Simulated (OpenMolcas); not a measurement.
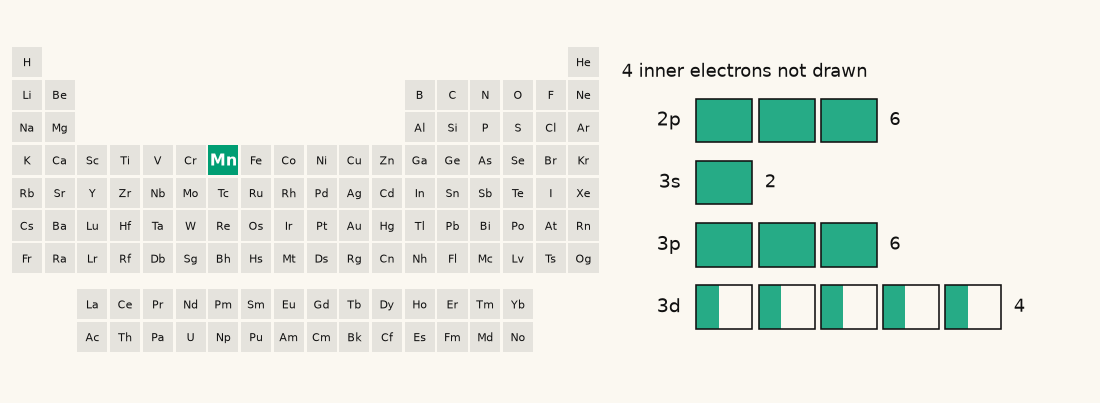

*Left, the place of manganese in the periodic table; right, the outer shells of the leading configuration of the lowest level: a box for each of the 2l + 1 orbitals, shaded by the share of the shell that is filled, with the electron count at the right.*

## Mn³⁺: multiconfigurational calculation (part 1 of 2)

System: Mn³⁺, among 4 point charges of −2 e at 2.19 Å, tetrahedron (Td), whose field is part of the energies.
Method: state-averaged CASSCF, active space 4 electrons in the shell 3d, basis ANO-RCC-VTZP, DKH2 scalar Hamiltonian, spin-orbit coupling by RASSI with atomic mean-field integrals (OpenMolcas).

### Key numbers

```
                                 quantity                      value
                                  outcome                  converged
      energy of the lowest spin-free term        −1161.21233 hartree
    energy of the lowest spin-orbit level        −1161.21411 hartree
largest spread among components of a term                   0.0 cm⁻¹
                                 hardware  1 CPU thread, shared host
                                wall time                       35 s
```

### Notes

Without dynamic correlation the splittings between terms come out too large, often by 20 to 50 %. To bear in mind: point charges lack covalency, field too small at true ligand charges.

### Input file
```
&GATEWAY
Coord
1

Mn 0.0 0.0 0.0
Basis=ANO-RCC-VTZP
Group=NoSym
NoMove
AngMom=0.0 0.0 0.0
AMFI
XField
4 Angstrom 0
1.264397 1.264397 1.264397 -2.000000
1.264397 -1.264397 -1.264397 -2.000000
-1.264397 1.264397 -1.264397 -2.000000
-1.264397 -1.264397 1.264397 -2.000000
&SEWARD
&RASSCF
FileOrb=start.orb
Symmetry=1
Spin=5
nActEl=4 0 0
Inactive=9
Ras2=5
CIRoot=5 5 1
SDav=5
CIMx=300
Iter=120 100
PrWF=0.3
OrbListing=Nothing
MaxOrb=0
>>> COPY $Project.JobIph JOB001
&RASSCF
FileOrb=start.orb
Symmetry=1
Spin=3
nActEl=4 0 0
Inactive=9
Ras2=5
CIRoot=45 45 1
SDav=45
CIMx=300
Iter=120 100
PrWF=0.3
OrbListing=Nothing
MaxOrb=0
>>> COPY $Project.JobIph JOB002
&RASSCF
FileOrb=start.orb
Symmetry=1
Spin=1
nActEl=4 0 0
Inactive=9
Ras2=5
CIRoot=50 50 1
SDav=50
CIMx=300
Iter=120 100
PrWF=0.3
OrbListing=Nothing
MaxOrb=0
>>> COPY $Project.JobIph JOB003
&RASSI
NrOfJobIphs=3 5 45 50
1 2 3 4 5
1 2 3 4 5 6 7 8 9 10 11 12 13 14 15 16 17 18 19 20 21 22 23 24 25 26 27
28 29 30 31 32 33 34 35 36 37 38 39 40 41 42 43 44 45
1 2 3 4 5 6 7 8 9 10 11 12 13 14 15 16 17 18 19 20 21 22 23 24 25 26 27
28 29 30 31 32 33 34 35 36 37 38 39 40 41 42 43 44 45 46 47 48 49 50
IphNames
JOB001
JOB002
JOB003
EJob
SpinOrbit
DIPRint=1.0
SOCoupling=1000.0
Subsets=2
Property=9
'ANGMOM' 1 'ANGMOM' 2 'ANGMOM' 3 'MLTPL  1' 1 'MLTPL  1' 2 'MLTPL  1' 3
'AMFI' 1 'AMFI' 2 'AMFI' 3
SOProperty=3
'ANGMOM' 1 'ANGMOM' 2 'ANGMOM' 3
```

The file start.orb holds starting orbitals from an earlier step. A driver script formed the levels outside the program, from RASSI's spin-orbit matrix and the active-space energies, averaged over the components of each term or state.

### Log (extracts)
```
--- SEWARD ---
Basis set label: MN.ANO-RCC...6S5P3D2F1G.

      Electronic valence basis set:
      ------------------
      Associated Effective Charge  25.000000 au
      Associated Actual Charge     25.000000 au
      Nuclear Model: Point charge

      Shell  nPrim  nBasis  Cartesian Spherical Contaminant
         s      21       6        X
         p      15       5        X
         d      10       3                 X
         f       6       2                 X
         g       4       1                 X
                  Relativistic Douglas-Kroll-Hess integrals:
                    - DKH order of Hamiltonian: 2
                    - DKH order of Properties : 0
                  Atomic mean-field integrals
--- RASSCF ---
Wave function specifications:
      -----------------------------

      Number of closed shell electrons          18
      Number of electrons in active shells       4
      Max number of holes in RAS1 space          0
      Max nr of electrons in RAS3 space          0
      Number of inactive orbitals                9
      Number of active orbitals                  5
      Number of secondary orbitals              45
      Spin quantum number                      2.0
      State symmetry                             1
Orbital specifications:
      -----------------------

      Symmetry species                           1
                                                 a
      Frozen orbitals                            0
      Inactive orbitals                          9
      Active orbitals                            5
      RAS1 orbitals                              0
      RAS2 orbitals                              5
      RAS3 orbitals                              0
      Secondary orbitals                        45
      Deleted orbitals                           0
      Number of basis functions                 59
      Number of CSFs                             5
      Number of root(s) required                 5
      Iter CI   SX   CI       RASSCF       Energy    max ROT     max BLB   max BLB  Level Ln srch  Step   QN
          iter iter root      energy       change     param      element    value   shift minimum  type update
 Nr of preliminary CI iterations:   1
      Total energies have been shifted. Add                -1000.00 au
        1   1   12    0  -161.02080723    0.00E+00  -1.79E-01*   7  21 1 -3.32E-01*  0.00   0.00    SX    NO
        2   1   13    0  -161.18155376   -1.61E-01* -5.26E-02    9  23 1  2.25E-01*  0.19   0.00    SX    NO
        3   1   13    0  -161.20421093   -2.27E-02* -3.22E-02    9  23 1 -8.96E-02*  0.04   0.00    SX    NO
        4   1   13    0  -161.20866697   -4.46E-03*  1.89E-02    9  23 1  5.17E-02*  0.11   0.00    SX    NO
        5   1   12    0  -161.21014423   -1.48E-03* -6.70E-03    9  23 1 -2.75E-02*  0.07   0.65    QN   YES
        6   1    9    0  -161.21076009   -6.16E-04* -2.37E-04    7  21 1 -6.80E-04*  0.09   1.02    QN   YES
        7   1    7    0  -161.21076047   -3.80E-07*  8.94E-05    7  21 1  5.08E-05   0.09   0.83    QN   YES
        8   1    7    0  -161.21076050   -2.99E-08*  9.30E-06    9  23 1  1.56E-05   0.09   0.94    QN   YES
        9   1    5    0  -161.21076050   -5.54E-10  -1.28E-06    7  11 1  3.51E-06   0.09   1.00    QN   YES
      Convergence after  9 iterations
       10   1    5    0  -161.21076050   -2.43E-11  -1.28E-06    7  11 1  8.58E-07   0.09   1.00    QN   YES
      Natural orbitals and occupation numbers for root  1
      sym 1:  -0.000000   1.000000   1.000000   1.000000   1.000000
      Natural orbitals and occupation numbers for root  2
      sym 1:   1.000000   1.000000   1.000000   0.000000   1.000000
      Natural orbitals and occupation numbers for root  3
      sym 1:   1.000000   0.000000   1.000000   1.000000   1.000000
::    RASSCF root number  1 Total energy:  -1161.21233083
::    RASSCF root number  2 Total energy:  -1161.21233083
::    RASSCF root number  3 Total energy:  -1161.21233083
::    RASSCF root number  4 Total energy:  -1161.20840500
::    RASSCF root number  5 Total energy:  -1161.20840500
--- RASSCF ---
Wave function specifications:
      -----------------------------

      Number of closed shell electrons          18
      Number of electrons in active shells       4
      Max number of holes in RAS1 space          0
      Max nr of electrons in RAS3 space          0
      Number of inactive orbitals                9
      Number of active orbitals                  5
      Number of secondary orbitals              45
      Spin quantum number                      1.0
      State symmetry                             1
Orbital specifications:
      -----------------------

      Symmetry species                           1
                                                 a
      Frozen orbitals                            0
      Inactive orbitals                          9
      Active orbitals                            5
      RAS1 orbitals                              0
      RAS2 orbitals                              5
      RAS3 orbitals                              0
      Secondary orbitals                        45
      Deleted orbitals                           0
      Number of basis functions                 59
      Number of CSFs                            45
      Number of root(s) required                45
      Iter CI   SX   CI       RASSCF       Energy    max ROT     max BLB   max BLB  Level Ln srch  Step   QN
          iter iter root      energy       change     param      element    value   shift minimum  type update
 Nr of preliminary CI iterations:   1
      Total energies have been shifted. Add                -1000.00 au
        1   1   11    0  -161.04697682    0.00E+00  -1.68E-02   14  31 1 -1.69E-02*  0.09   0.00    SX    NO
        2   1   12    0  -161.04790653   -9.30E-04* -5.67E-03    8  23 1 -1.78E-02*  0.06   0.00    SX    NO
        3   1   11    0  -161.04804104   -1.35E-04*  3.47E-03    8  23 1  7.47E-03*  0.08   0.00    SX    NO
        4   1   11    0  -161.04808068   -3.96E-05* -1.84E-03    8  23 1 -4.82E-03*  0.07   0.00    SX    NO
        5   1   10    0  -161.04809325   -1.26E-05*  6.71E-04    8  23 1  2.67E-03*  0.07   0.64    QN   YES
        6   1    6    0  -161.04809938   -6.13E-06*  6.65E-06   14  31 1 -8.62E-06   0.07   1.00    QN   YES
        7   1    4    0  -161.04809938   -3.40E-10   7.15E-07    6  17 1  2.44E-06   0.07   1.10    QN   YES
      Convergence after  7 iterations
        8   1    4    0  -161.04809938   -1.18E-11   7.15E-07    6  17 1  3.95E-07   0.07   1.10    QN   YES
      Natural orbitals and occupation numbers for root  1
      sym 1:   0.647846   0.498007   1.365834   0.492123   0.996190
      Natural orbitals and occupation numbers for root  2
      sym 1:   0.488158   0.529399   1.084584   0.615704   1.282156
      Natural orbitals and occupation numbers for root  3
      sym 1:   0.487479   0.621892   1.071174   0.524430   1.295025
::    RASSCF root number  1 Total energy:  -1161.10714348
::    RASSCF root number  2 Total energy:  -1161.10714348
::    RASSCF root number  3 Total energy:  -1161.10714348
::    RASSCF root number  4 Total energy:  -1161.10586288
::    RASSCF root number  5 Total energy:  -1161.10586288
::    RASSCF root number  6 Total energy:  -1161.10586288
::    RASSCF root number  7 Total energy:  -1161.10314637
::    RASSCF root number  8 Total energy:  -1161.10314637
::    RASSCF root number  9 Total energy:  -1161.10314637
::    RASSCF root number 10 Total energy:  -1161.10291442
::    RASSCF root number 11 Total energy:  -1161.10291442
::    RASSCF root number 12 Total energy:  -1161.09298506
::    RASSCF root number 13 Total energy:  -1161.09298506
::    RASSCF root number 14 Total energy:  -1161.09298506
::    RASSCF root number 15 Total energy:  -1161.08853313
::    RASSCF root number 16 Total energy:  -1161.08853313
::    RASSCF root number 17 Total energy:  -1161.08853313
::    RASSCF root number 18 Total energy:  -1161.08808819
::    RASSCF root number 19 Total energy:  -1161.08808819
::    RASSCF root number 20 Total energy:  -1161.08808819
::    RASSCF root number 21 Total energy:  -1161.08694176
::    RASSCF root number 22 Total energy:  -1161.07883305
::    RASSCF root number 23 Total energy:  -1161.07883305
::    RASSCF root number 24 Total energy:  -1161.07883305
::    RASSCF root number 25 Total energy:  -1161.07641129
::    RASSCF root number 26 Total energy:  -1161.07641129
::    RASSCF root number 27 Total energy:  -1161.07495231
::    RASSCF root number 28 Total energy:  -1161.07495231
::    RASSCF root number 29 Total energy:  -1161.07495231
::    RASSCF root number 30 Total energy:  -1161.07412056
--- RASSCF ---
Wave function specifications:
      -----------------------------

      Number of closed shell electrons          18
      Number of electrons in active shells       4
      Max number of holes in RAS1 space          0
      Max nr of electrons in RAS3 space          0
      Number of inactive orbitals                9
      Number of active orbitals                  5
      Number of secondary orbitals              45
      Spin quantum number                      0.0
      State symmetry                             1
Orbital specifications:
      -----------------------

      Symmetry species                           1
                                                 a
      Frozen orbitals                            0
      Inactive orbitals                          9
      Active orbitals                            5
      RAS1 orbitals                              0
      RAS2 orbitals                              5
      RAS3 orbitals                              0
      Secondary orbitals                        45
      Deleted orbitals                           0
      Number of basis functions                 59
      Number of CSFs                            50
      Number of root(s) required                50
      Iter CI   SX   CI       RASSCF       Energy    max ROT     max BLB   max BLB  Level Ln srch  Step   QN
          iter iter root      energy       change     param      element    value   shift minimum  type update
 Nr of preliminary CI iterations:   1
      Total energies have been shifted. Add                -1000.00 au
        1   1   11    0  -160.96733248    0.00E+00  -7.94E-03   10  27 1 -8.11E-03*  0.07   0.00    SX    NO
        2   1   11    0  -160.96756651   -2.34E-04*  2.66E-03    6  17 1  7.82E-03*  0.06   0.00    SX    NO
        3   1   11    0  -160.96760092   -3.44E-05* -1.62E-03    7  23 1  3.31E-03*  0.07   0.00    SX    NO
        4   1   10    0  -160.96761131   -1.04E-05*  8.77E-04    6  17 1  2.15E-03*  0.06   0.00    SX    NO
        5   1   10    0  -160.96761473   -3.42E-06* -3.24E-04    7  23 1  1.21E-03*  0.07   0.63    QN   YES
        6   1    5    0  -160.96761647   -1.74E-06*  2.11E-06    6  17 1  3.95E-06   0.06   1.00    QN   YES
        7   1    3    0  -160.96761647   -5.50E-11   2.31E-07    6  17 1  1.16E-06   0.06   1.10    QN   YES
      Convergence after  7 iterations
        8   1    3    0  -160.96761647   -4.55E-13   2.31E-07    2  17 1 -8.17E-08   0.06   1.10    QN   YES
      Natural orbitals and occupation numbers for root  1
      sym 1:   0.256181   0.256181   1.615728   0.256181   1.615728
      Natural orbitals and occupation numbers for root  2
      sym 1:   1.166133   0.432896   1.456936   0.144833   0.799203
      Natural orbitals and occupation numbers for root  3
      sym 1:   0.329665   0.176821   1.519509   1.101674   0.872331
::    RASSCF root number  1 Total energy:  -1161.05687459
::    RASSCF root number  2 Total energy:  -1161.05509237
::    RASSCF root number  3 Total energy:  -1161.05509237
::    RASSCF root number  4 Total energy:  -1161.05509237
::    RASSCF root number  5 Total energy:  -1161.05335676
::    RASSCF root number  6 Total energy:  -1161.05335676
::    RASSCF root number  7 Total energy:  -1161.05335676
::    RASSCF root number  8 Total energy:  -1161.04995378
::    RASSCF root number  9 Total energy:  -1161.04954412
::    RASSCF root number 10 Total energy:  -1161.04954412
::    RASSCF root number 11 Total energy:  -1161.04935914
::    RASSCF root number 12 Total energy:  -1161.04935914
::    RASSCF root number 13 Total energy:  -1161.04935914
::    RASSCF root number 14 Total energy:  -1161.04524878
::    RASSCF root number 15 Total energy:  -1161.04391724
::    RASSCF root number 16 Total energy:  -1161.04391724
::    RASSCF root number 17 Total energy:  -1161.04391724
::    RASSCF root number 18 Total energy:  -1161.04289803
::    RASSCF root number 19 Total energy:  -1161.04289803
::    RASSCF root number 20 Total energy:  -1161.03929950
::    RASSCF root number 21 Total energy:  -1161.03929950
::    RASSCF root number 22 Total energy:  -1161.03929950
::    RASSCF root number 23 Total energy:  -1161.01500518
::    RASSCF root number 24 Total energy:  -1161.00365427
::    RASSCF root number 25 Total energy:  -1161.00365427
::    RASSCF root number 26 Total energy:  -1161.00365427
::    RASSCF root number 27 Total energy:  -1160.99887166
::    RASSCF root number 28 Total energy:  -1160.99887166
::    RASSCF root number 29 Total energy:  -1160.96970830
::    RASSCF root number 30 Total energy:  -1160.96893529
```

(Continued in part 2.)
